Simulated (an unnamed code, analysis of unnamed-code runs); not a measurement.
**B-H pair in alpha-quartz: local vibrational mode, r2SCAN**

How near does this set-up come to the measured local vibrational mode? Subject: B-H pair in alpha-quartz. Set-up: r2SCAN, 72-site cell, r2SCAN lattice, 500 eV, k: the single point 1/4 1/4 1/4, anharmonic cut along the mode. The model is a cell of 72 host atoms with B put on another atom's site and H put in between. The frequencies come from force constants among the defect atom and its neighbours, with the masses of the isotopes named. A meta-GGA costs about twice a GGA and mends lattice constants and part of the gap.

Measured beforehand: O-H stretch, 1H: 3595 cm⁻¹ at 300 K, by diffuse reflectance FTIR with peak fitting (“Structural evolution of water and hydroxyl groups during thermal, mechanical and chemical treatment of high purity natural quartz”, 2020, pmc:9055915).

Program: the unnamed code. Level of theory: plane-wave PAW DFT, r2SCAN; relaxation of all atoms of a defect supercell. Results are calculated unless marked as measured.

## (1) Set-up

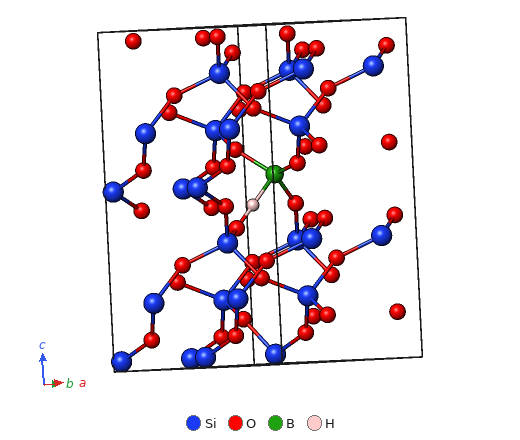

The starting structure, seen slightly off an axis (silicon blue, oxygen red, boron green, hydrogen pink). Bonds to atoms that aren't drawn are left out.

The cell holds 73 atoms: 23 Si, 48 O, 1 B and 1 H. Its edges and angles: a = 9.844 Å, b = 9.844 Å, c = 10.830 Å, α = 90.0°, β = 90.0°, γ = 120.0°. It derives from SiO2 (space group P3_221). Nearest the centre at fractional (0.249, 0.230, 0.471): H73 at 0.44 Å, B12 at 0.89 Å, O4 at 1.43 Å, O9 at 1.80 Å, O16 at 1.81 Å, O15 at 1.81 Å, Si1 at 2.65 Å, Si19 at 3.12 Å.

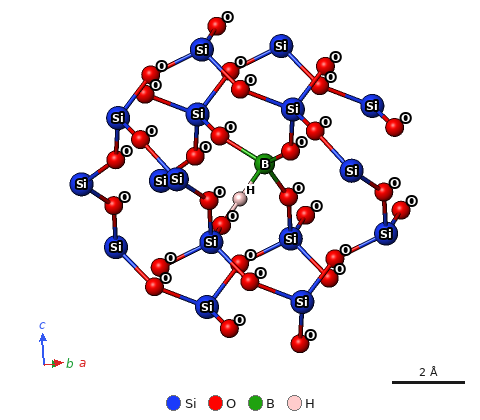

The atoms within 5 Å of the centre.

The host's primitive cell comes from a first run (plane-wave PAW DFT, r2SCAN; relaxation of the host's cell and atoms): vectors of 4.922, 4.922 and 5.415 Å. That is 12.62 Å³ an atom, 0.4 % over the diffraction cell's volume. The supercell is built on it.

## (2) Relaxation, charge 0

Every later number rests on the structure around the defect, so the atoms are relaxed at the host's lattice first.

Input file relax/input.yaml:

```yaml
relax:
  f_tol: 0.01
  max_steps: 80
  random_displacement: { amplitude: 0.02, seed: 660 }
crystal:
  lattice:
    - [9.8440549, 0.0, 0.0]
    - [-4.92202745, 8.52520162, 0.0]
    - [0.0, 0.0, 10.83028533]
  atoms:
    - { symbol: Si, position: [0.234489884, 0.0, 0.333333333] }
    - { symbol: Si, position: [0.0, 0.234489884, 0.166666667] }
    - { symbol: Si, position: [0.265510116, 0.265510116, 0.0] }
    - { symbol: O, position: [0.197600121, 0.114150859, 0.375705813] }
    - { symbol: O, position: [0.365509446, 0.07215183, 0.225640741] }
    - { symbol: O, position: [0.42784817, 0.293357616, 0.058974074] }
    - { symbol: O, position: [0.134490554, 0.206642384, 0.107692593] }
    - { symbol: O, position: [0.07215183, 0.365509446, 0.274359259] }
    - { symbol: O, position: [0.293357616, 0.42784817, 0.441025926] }
    - { symbol: Si, position: [0.234489884, 0.0, 0.833333333] }
    - { symbol: Si, position: [0.0, 0.234489884, 0.666666667] }
    - { symbol: B, position: [0.281782985, 0.30211922, 0.529879176] }
    - { symbol: O, position: [0.206642384, 0.134490554, 0.892307407] }
    - { symbol: O, position: [0.365509446, 0.07215183, 0.725640741] }
    - { symbol: O, position: [0.42784817, 0.293357616, 0.558974074] }
    - { symbol: O, position: [0.134490554, 0.206642384, 0.607692593] }
    - { symbol: O, position: [0.07215183, 0.365509446, 0.774359259] }
    - { symbol: O, position: [0.293357616, 0.42784817, 0.941025926] }
    - { symbol: Si, position: [0.234489884, 0.5, 0.333333333] }
    - { symbol: Si, position: [0.0, 0.734489884, 0.166666667] }
    - { symbol: Si, position: [0.265510116, 0.765510116, 0.0] }
    - { symbol: O, position: [0.206642384, 0.634490554, 0.392307407] }
    - { symbol: O, position: [0.365509446, 0.57215183, 0.225640741] }
    - { symbol: O, position: [0.42784817, 0.793357616, 0.058974074] }
    - { symbol: O, position: [0.134490554, 0.706642384, 0.107692593] }
    - { symbol: O, position: [0.07215183, 0.865509446, 0.274359259] }
    - { symbol: O, position: [0.293357616, 0.92784817, 0.441025926] }
    - { symbol: Si, position: [0.234489884, 0.5, 0.833333333] }
    - { symbol: Si, position: [0.0, 0.734489884, 0.666666667] }
    - { symbol: Si, position: [0.265510116, 0.765510116, 0.5] }
    - { symbol: O, position: [0.206642384, 0.634490554, 0.892307407] }
    - { symbol: O, position: [0.365509446, 0.57215183, 0.725640741] }
    - { symbol: O, position: [0.42784817, 0.793357616, 0.558974074] }
    - { symbol: O, position: [0.134490554, 0.706642384, 0.607692593] }
    - { symbol: O, position: [0.07215183, 0.865509446, 0.774359259] }
    - { symbol: O, position: [0.293357616, 0.92784817, 0.941025926] }
    - { symbol: Si, position: [0.734489884, 0.0, 0.333333333] }
    - { symbol: Si, position: [0.5, 0.234489884, 0.166666667] }
    - { symbol: Si, position: [0.765510116, 0.265510116, 0.0] }
    - { symbol: O, position: [0.706642384, 0.134490554, 0.392307407] }
    - { symbol: O, position: [0.865509446, 0.07215183, 0.225640741] }
    - { symbol: O, position: [0.92784817, 0.293357616, 0.058974074] }
    - { symbol: O, position: [0.634490554, 0.206642384, 0.107692593] }
    - { symbol: O, position: [0.57215183, 0.365509446, 0.274359259] }
    - { symbol: O, position: [0.793357616, 0.42784817, 0.441025926] }
    - { symbol: Si, position: [0.734489884, 0.0, 0.833333333] }
    - { symbol: Si, position: [0.5, 0.234489884, 0.666666667] }
    - { symbol: Si, position: [0.765510116, 0.265510116, 0.5] }
    - { symbol: O, position: [0.706642384, 0.134490554, 0.892307407] }
    - { symbol: O, position: [0.865509446, 0.07215183, 0.725640741] }
    - { symbol: O, position: [0.92784817, 0.293357616, 0.558974074] }
    - { symbol: O, position: [0.634490554, 0.206642384, 0.607692593] }
    - { symbol: O, position: [0.57215183, 0.365509446, 0.774359259] }
    - { symbol: O, position: [0.793357616, 0.42784817, 0.941025926] }
    - { symbol: Si, position: [0.734489884, 0.5, 0.333333333] }
    - { symbol: Si, position: [0.5, 0.734489884, 0.166666667] }
    - { symbol: Si, position: [0.765510116, 0.765510116, 0.0] }
    - { symbol: O, position: [0.706642384, 0.634490554, 0.392307407] }
    - { symbol: O, position: [0.865509446, 0.57215183, 0.225640741] }
    - { symbol: O, position: [0.92784817, 0.793357616, 0.058974074] }
    - { symbol: O, position: [0.634490554, 0.706642384, 0.107692593] }
    - { symbol: O, position: [0.57215183, 0.865509446, 0.274359259] }
    - { symbol: O, position: [0.793357616, 0.92784817, 0.441025926] }
    - { symbol: Si, position: [0.734489884, 0.5, 0.833333333] }
    - { symbol: Si, position: [0.5, 0.734489884, 0.666666667] }
    - { symbol: Si, position: [0.765510116, 0.765510116, 0.5] }
    - { symbol: O, position: [0.706642384, 0.634490554, 0.892307407] }
    - { symbol: O, position: [0.865509446, 0.57215183, 0.725640741] }
    - { symbol: O, position: [0.92784817, 0.793357616, 0.558974074] }
    - { symbol: O, position: [0.634490554, 0.706642384, 0.607692593] }
    - { symbol: O, position: [0.57215183, 0.865509446, 0.774359259] }
    - { symbol: O, position: [0.793357616, 0.92784817, 0.941025926] }
    - { symbol: H, position: [0.233551, 0.194057, 0.441983] }
basis:
  ecutwfc: 500
  xc_grid: 2
hamiltonian:
  xc: r2scan
kpoints:
  mp_grid: { grid: [1, 1, 1], shift: [0.25, 0.25, 0.25] }
scf:
  occupations: { method: fermi_dirac, width: 0.01 }
  max_iter: 120
output:
  forces: true
checkpoint:
  write: "../relax.run"
  compress: false
  write_wavefunctions: true
  write_every: 100000
```

The run is started by

```
> dft run input.yaml --threads 4 --pin off --max-ram 7536MiB --backend cpu --events-out ev --progress --plain --runs-dir out
```

Numbers of over 12 decimals in the logs are rounded to 6 here.

What it wrote:

```text
[... repeated set-up lines and file paths are left out, and long positions are rounded to six places ...]
Engine: dft, x86_64-unknown-linux-gnu
Pseudopotentials: kind: paw
Pseudopotential: Si, paw, valence charge 4, recommended cutoff 500 eV (meta_gga), Si.paw
Pseudopotential: O, paw, valence charge 6, recommended cutoff 500 eV (meta_gga), O.paw
Pseudopotential: B, paw, valence charge 3, recommended cutoff 500 eV (meta_gga), B.paw
Pseudopotential: H, paw, valence charge 1, recommended cutoff 500 eV (meta_gga), H.paw
Functional definition: r2SCAN
  parameter k0 = 0.174
  parameter k1 = 0.065
  parameter a1 = 4.9479
  exchange = r2scan_x(k0 = k0, k1 = k1, a1 = a1)
  correlation = r2scan_c
Crystal: 73 atoms, lattice volume = 908.905 Å³
Basis set: ecut = 500 eV, 23025 PW (Γ), exchange–correlation on 144×144×160 points (8 copies of the dense FFT grid, shifted against one another)
Bands: 265, of which v1, the nominal top of the filled ones, is band 192 counted from 1 (191 counted from 0)
Symmetry: 1 space group operations
k-points: 1
Non-local potential: Si, projectors of the file, l = 0: 2, l = 1: 2, l = 2: 2
Non-local potential: O, projectors of the file, l = 0: 2, l = 1: 2, l = 2: 1
Non-local potential: B, projectors of the file, l = 0: 2, l = 1: 2, l = 2: 1
Non-local potential: H, projectors of the file, l = 0: 2, l = 1: 1
PAW form: soft (Blöchl's): semilocal exchange-correlation on the pseudo side does not see the compensation charge
PAW frozen core: Si, regenerated for the run's functional (the file was generated under x = pbe(κ = 0.804, μ = 0.219515), c = pbe(β = 0.066725))
PAW frozen core: O, regenerated for the run's functional (the file was generated under x = pbe(κ = 0.804, μ = 0.219515), c = pbe(β = 0.066725))
PAW frozen core: B, regenerated for the run's functional (the file was generated under x = pbe(κ = 0.804, μ = 0.219515), c = pbe(β = 0.066725))
PAW one-centre angular grid: Si, 302 points (default); XC on 160 Gauss nodes
PAW one-centre angular grid: O, 302 points (default); XC on 160 Gauss nodes
PAW one-centre angular grid: B, 302 points (default); XC on 160 Gauss nodes
PAW one-centre angular grid: H, 302 points (default); XC on 160 Gauss nodes
Initial density: superposition of atomic densities (neutral atoms: chi_scale 0, normalization atom), corrected by the library's trained network
Initial wavefunctions: pseudopotential atomic-orbital guess
Functional: x = r2scan, c = r2scan; τ floored in thin density (d = 2e-4 eV/Å³)
SCF iter   1: F=—  HF=-42247.454551 eV  |F-HF|=—  |Δ(HF+E_count)|=         —  Δρ=7.76e-3  dr2=5.99e-1  dr2_τ=6.38e0  ethr=1.77e-3  ⟨swp⟩=6.0  Hψ=1194  notcnv=0  defer=33
preconditioner: auto → Resta (q_TF=auto, 2.363 Å⁻¹)  ε∞=2.8  [insulator: Δε(μ)=4.936 eV  Ē_g=18.140 eV  σ=0.010 eV  W_gap=1.00  n_scr=212 (ndim 8)  ℏωp=24.1 eV  f_vac=0.115  D(μ)=0.00/eV (n_scr^D=0)  ε∞_Penn≈2.8]
SCF iter   2: F=—  HF=-42249.423885 eV  |F-HF|=—  |Δ(HF+E_count)|=    1.97e0  Δρ=4.95e-3  dr2=1.64e-1  dr2_τ=1.20e-2  ethr=1.56e-4  ⟨swp⟩=3.0  Hψ=507  notcnv=0  defer=68
SCF iter   3: F=—  HF=-42249.395305 eV  |F-HF|=—  |Δ(HF+E_count)|=   2.86e-2  Δρ=9.78e-4  dr2=9.12e-3  dr2_τ=1.95e-3  ethr=4.28e-5  ⟨swp⟩=3.0  Hψ=397  notcnv=0  defer=68
SCF iter   4: F=—  HF=-42249.393949 eV  |F-HF|=—  |Δ(HF+E_count)|=   1.36e-3  Δρ=4.20e-4  dr2=1.00e-3  dr2_τ=1.78e-4  ethr=2.37e-6  ⟨swp⟩=2.0  Hψ=394  notcnv=0  defer=68
SCF iter   5: F=—  HF=-42249.394694 eV  |F-HF|=—  |Δ(HF+E_count)|=   7.45e-4  Δρ=1.30e-4  dr2=1.41e-4  dr2_τ=1.52e-5  ethr=2.61e-7  ⟨swp⟩=2.0  Hψ=446  notcnv=0  defer=68
SCF iter   6: F=—  HF=-42249.394731 eV  |F-HF|=—  |Δ(HF+E_count)|=   3.64e-5  Δρ=5.64e-5  dr2=2.65e-5  dr2_τ=2.75e-6  ethr=3.68e-8  ⟨swp⟩=2.0  Hψ=387  notcnv=0  defer=68
SCF iter   7: F=-42249.394734 eV  HF=-42249.394733 eV  |F-HF|=5.59e-7  |Δ(HF+E_count)|=   2.38e-6  Δρ=1.47e-5  dr2=1.75e-6  dr2_τ=1.80e-7  ethr=6.51e-10  ⟨swp⟩=3.0  Hψ=994  notcnv=0
SCF 1 converged in 7 iterations: F = -42249.394734 eV  dr2 = 1.75e-6
  greatest PAW one-centre occupation: 0.886 electrons in one spin orbital (limit 2), on the O atom at site 3 (counted from 0), in its partial waves of l = 0
relax step   1: F+E_penalty+E_count = -42249.39473378 eV  Δ(F+E_penalty+E_count) = +0.000e0 eV  max|allowed force component| = 7.860e0 eV/Å  Δτ_max = 0.0000 Å  (7 SCF iters, dr2 threshold 2.50e-6 eV, accepted)
[... the SCF cycles and remarks between the steps are left out from here to the last step ...]
relax step   2: F+E_penalty+E_count = -42252.15470866 eV  Δ(F+E_penalty+E_count) = -2.760e0 eV  max|allowed force component| = 3.580e0 eV/Å  Δτ_max = 0.1770 Å  (6 SCF iters, dr2 threshold 1.00e-4 eV, accepted)
relax step   3: F+E_penalty+E_count = -42253.16024919 eV  Δ(F+E_penalty+E_count) = -1.006e0 eV  max|allowed force component| = 1.990e0 eV/Å  Δτ_max = 0.1936 Å  (6 SCF iters, dr2 threshold 1.00e-4 eV, accepted)
relax step   4: F+E_penalty+E_count = -42253.45375084 eV  Δ(F+E_penalty+E_count) = -2.935e-1 eV  max|allowed force component| = 6.381e-1 eV/Å  Δτ_max = 0.2000 Å  (6 SCF iters, dr2 threshold 1.00e-4 eV, accepted)
relax step   5: F+E_penalty+E_count = -42253.53357645 eV  Δ(F+E_penalty+E_count) = -7.983e-2 eV  max|allowed force component| = 4.772e-1 eV/Å  Δτ_max = 0.2000 Å  (6 SCF iters, dr2 threshold 4.19e-5 eV, accepted)
relax step   6: F+E_penalty+E_count = -42253.62738169 eV  Δ(F+E_penalty+E_count) = -9.381e-2 eV  max|allowed force component| = 6.612e-1 eV/Å  Δτ_max = 0.1949 Å  (6 SCF iters, dr2 threshold 2.34e-5 eV, accepted)
relax step   7: F+E_penalty+E_count = -42253.74233003 eV  Δ(F+E_penalty+E_count) = -1.149e-1 eV  max|allowed force component| = 1.213e0 eV/Å  Δτ_max = 0.1957 Å  (5 SCF iters, dr2 threshold 1.00e-4 eV, accepted)
relax step   8: F+E_penalty+E_count = -42253.88087726 eV  Δ(F+E_penalty+E_count) = -1.385e-1 eV  max|allowed force component| = 9.521e-1 eV/Å  Δτ_max = 0.2000 Å  (6 SCF iters, dr2 threshold 1.00e-4 eV, accepted)
relax step   9: F+E_penalty+E_count = -42253.98318848 eV  Δ(F+E_penalty+E_count) = -1.023e-1 eV  max|allowed force component| = 5.404e-1 eV/Å  Δτ_max = 0.2000 Å  (6 SCF iters, dr2 threshold 1.00e-4 eV, accepted)
relax step  10: F+E_penalty+E_count = -42254.00740276 eV  Δ(F+E_penalty+E_count) = -2.421e-2 eV  max|allowed force component| = 7.011e-1 eV/Å  Δτ_max = 0.2000 Å  (6 SCF iters, dr2 threshold 9.41e-5 eV, accepted)
relax step  11: F+E_penalty+E_count = -42254.04978773 eV  Δ(F+E_penalty+E_count) = -4.238e-2 eV  max|allowed force component| = 1.873e-1 eV/Å  Δτ_max = 0.2000 Å  (6 SCF iters, dr2 threshold 1.00e-4 eV, accepted)
relax step  12: F+E_penalty+E_count = -42254.04145575 eV  Δ(F+E_penalty+E_count) = +8.332e-3 eV  max|allowed force component| = 4.300e-1 eV/Å  Δτ_max = 0.2000 Å  (7 SCF iters, dr2 threshold 2.50e-6 eV, rejected (line search))
relax step  13: F+E_penalty+E_count = -42254.05845480 eV  Δ(F+E_penalty+E_count) = -8.667e-3 eV  max|allowed force component| = 1.461e-1 eV/Å  Δτ_max = 0.0992 Å  (8 SCF iters, accepted)
relax step  14: F+E_penalty+E_count = -42254.06058676 eV  Δ(F+E_penalty+E_count) = -2.132e-3 eV  max|allowed force component| = 4.714e-2 eV/Å  Δτ_max = 0.0946 Å  (7 SCF iters, dr2 threshold 1.52e-6 eV, accepted)
relax step  15: F+E_penalty+E_count = -42254.06028494 eV  Δ(F+E_penalty+E_count) = +3.018e-4 eV  max|allowed force component| = 2.134e-1 eV/Å  Δτ_max = 0.0205 Å  (6 SCF iters, dr2 threshold 2.32e-7 eV, rejected (line search))
relax step  16: F+E_penalty+E_count = -42254.06119556 eV  Δ(F+E_penalty+E_count) = -6.088e-4 eV  max|allowed force component| = 1.083e-2 eV/Å  Δτ_max = 0.0103 Å  (6 SCF iters, accepted)
SCF iter   1: F=—  HF=-42254.059863 eV  |F-HF|=—  |Δ(HF+E_count)|=         —  Δρ=5.03e-4  dr2=1.14e-3  dr2_τ=1.65e-2  ethr=3.50e-6  ⟨swp⟩=6.0  Hψ=740  notcnv=0  defer=69
SCF iter   2: F=—  HF=-42254.060596 eV  |F-HF|=—  |Δ(HF+E_count)|=   7.33e-4  Δρ=2.91e-4  dr2=4.31e-4  dr2_τ=2.55e-5  ethr=2.96e-7  ⟨swp⟩=2.0  Hψ=488  notcnv=0  defer=69
SCF iter   3: F=—  HF=-42254.060565 eV  |F-HF|=—  |Δ(HF+E_count)|=   3.08e-5  Δρ=8.76e-5  dr2=4.21e-5  dr2_τ=7.63e-6  ethr=1.12e-7  ⟨swp⟩=2.0  Hψ=372  notcnv=0  defer=69
SCF iter   4: F=—  HF=-42254.061331 eV  |F-HF|=—  |Δ(HF+E_count)|=   7.66e-4  Δρ=4.00e-5  dr2=7.24e-6  dr2_τ=6.97e-7  ethr=1.10e-8  ⟨swp⟩=2.0  Hψ=323  notcnv=0  defer=69
SCF iter   5: F=—  HF=-42254.061333 eV  |F-HF|=—  |Δ(HF+E_count)|=   1.74e-6  Δρ=1.39e-5  dr2=1.30e-6  dr2_τ=2.00e-7  ethr=1.89e-9  ⟨swp⟩=2.0  Hψ=372  notcnv=0  defer=69
SCF iter   6: F=-42254.061332 eV  HF=-42254.061332 eV  |F-HF|=1.91e-8  |Δ(HF+E_count)|=   2.86e-7  Δρ=3.48e-6  dr2=7.30e-8  dr2_τ=4.21e-9  ethr=2.60e-11  ⟨swp⟩=4.0  Hψ=1106  notcnv=0
SCF 17 converged in 6 iterations: F = -42254.061332 eV  dr2 = 7.30e-8
relax step  17: F+E_penalty+E_count = -42254.06133231 eV  Δ(F+E_penalty+E_count) = -1.368e-4 eV  max|allowed force component| = 3.056e-3 eV/Å  Δτ_max = 0.0063 Å  (6 SCF iters, accepted)
NSCF: frozen V_eff on 1 k-points
the band table was solved once a step of the walk had ended and its energy, with any forces and stress, was formed, with the checks that follow a solve (1258 applications of the Hamiltonian). They found nothing against the state; [...]
iter 1 solved again at ethr=1.90e-11 eV; its pass at ethr=3.10e-3 eV (dr2=7.30e-8 eV) is discarded
SCF iter   1: F=—  HF=-42254.061332 eV  |F-HF|=—  |Δ(HF+E_count)|=         —  Δρ=3.48e-6  dr2=7.30e-8  dr2_τ=4.21e-9  ethr=1.90e-11  ⟨swp⟩=1.0  Hψ=736  notcnv=0
SCF iter   2: F=-42254.061332 eV  HF=-42254.061332 eV  |F-HF|=4.82e-9  |Δ(HF+E_count)|=  6.84e-10  Δρ=1.61e-6  dr2=1.68e-8  dr2_τ=4.74e-10  ethr=1.90e-11  ⟨swp⟩=4.0  Hψ=734  notcnv=0
SCF 18 converged in 2 iterations: F = -42254.061332 eV  dr2 = 1.68e-8
NSCF: frozen V_eff on 1 k-points
the band table was solved once a step of the walk had ended and its energy, with any forces and stress, was formed, with the checks that follow a solve (898 applications of the Hamiltonian). They found nothing against the state; [...]
SCF converged after 2 iterations
Free energy (F): -42254.061332 eV
Harris-Foulkes:  -42254.061332 eV  (|F-HF|=4.82e-9)
Internal energy: -42254.061332 eV  (E = F + TS)
E sigma→0 (E₀):  -42254.061332 eV
Fermi energy:    5.701331 eV
--- Per-component energies (eV) ---
  E_band       = -1971.154092
  E_kinetic    = 9734.041203
  E_local      = -23743.155852  (includes V_loc(G=0)·N_el)
  E_nonlocal   = 2821.716604
  E_hartree    = 8540.584750
  E_xc         = -4788.143627
  E_vxc        = -6355.786893  (∫ρ·V_xc dr)
  E_paw        = -19765.477856  (= ΣΔE_a)
  E_vpaw       = -1908.820763  (= ΣTr[D̂ρ^β])
  E_aug_tail   = 0.050125  (compensation charges beyond the density's cutoff)
  E_vtau       = 399.632515  (kinetic-family band-sum trace: ∫τ·v_τ [+ j·A + Jᵃ·Aᵃ] dr)
  E_ewald      = -15050.367113
  E_core_change = -3.309565  (= ΣΔE_core)
  E_smearing   = -0.000000  (= −TS)
  E_closure    = 0.000000  (closes the sum)
  Σ components = -42254.061332   (vs F -42254.061332, Δ=0.00e0)
--- Forces (eV/Å), atoms counted from 1 ---
  atom   1  Si     0.00002505    -0.00082510    -0.00004775
  atom   2  Si     0.00119179     0.00035546    -0.00094664
  [... 1 atom left out ...]
  atom   4  O      0.00227822     0.00224567    -0.00214262
  [... 4 atoms left out ...]
  atom   9  O     -0.00130679     0.00070540     0.00047518
  [... 2 atoms left out ...]
  atom  12  B     -0.00297734     0.00005489     0.00243077
  [... 2 atoms left out ...]
  atom  15  O      0.00078117    -0.00102260     0.00002667
  atom  16  O      0.00196517     0.00160963    -0.00249772
  [... 2 atoms left out ...]
  atom  19  Si     0.00118072     0.00027544     0.00095013
  [... 7 atoms left out ...]
  atom  27  O     -0.00100303    -0.00084118     0.00040378
  [... 19 atoms left out ...]
  atom  47  Si    -0.00034749    -0.00007089    -0.00041219
  [... 25 atoms left out ...]
  atom  73  H     -0.00162707    -0.00302703     0.00006217
  max |Σ_I F_I| component: 2.03e-3 eV/Å
--- Band table (eV) ---
  k-point 0: bands = ["-18.2669", "-18.1256", "-18.0831", "-18.0423", [... 257 left out ...] "14.9354", "14.9564", "15.0383", "15.0793"]
--- Relaxed structure (17 steps of the walk, 15 accepted, 0 SCFs on fresh bases) ---
  F+E_penalty+E_count = -42254.06133231 eV   max|allowed force component| = 3.056e-3 eV/Å
  atoms:
    - { symbol: Si, position: [0.225715, -0.011627, 0.331200] }
    - { symbol: Si, position: [0.001830, 0.240534, 0.169310] }
    [... 1 atom left out ...]
    - { symbol: O, position: [0.175905, 0.112124, 0.383017] }
    [... 4 atoms left out ...]
    - { symbol: O, position: [0.301683, 0.428499, 0.451955] }
    [... 2 atoms left out ...]
    - { symbol: B, position: [0.286320, 0.318130, 0.536290] }
    [... 2 atoms left out ...]
    - { symbol: O, position: [0.415299, 0.304814, 0.562573] }
    - { symbol: O, position: [0.151334, 0.233604, 0.605269] }
    [... 2 atoms left out ...]
    - { symbol: Si, position: [0.240829, 0.495566, 0.342701] }
    [... 7 atoms left out ...]
    - { symbol: O, position: [0.292279, 0.926084, 0.440700] }
    [... 19 atoms left out ...]
    - { symbol: Si, position: [0.490072, 0.240232, 0.663683] }
    [... 25 atoms left out ...]
    - { symbol: H, position: [0.070739, 0.064317, 0.415942] }
```

Run time: 3 min. Hardware: 4 threads of Intel Xeon 6975P-C (Granite Rapids), shared host; peak memory 2.2 GiB.

(Continued in part 2 of 2.)

[Logs are printed without paths, hosts, clocks, repeated set-up lines and the standing remarks that a program may print on its own settings, such as how far it seeks lower states.]

[Hosts, paths, dates, database ids (printed as entryN), source tags and the programs' standing remarks are cut or masked in the printed files.]

[For some hosts the program warned that the k-mesh of the response run may be too coarse for force constants and the static dielectric constant; such warnings are not shown here.]
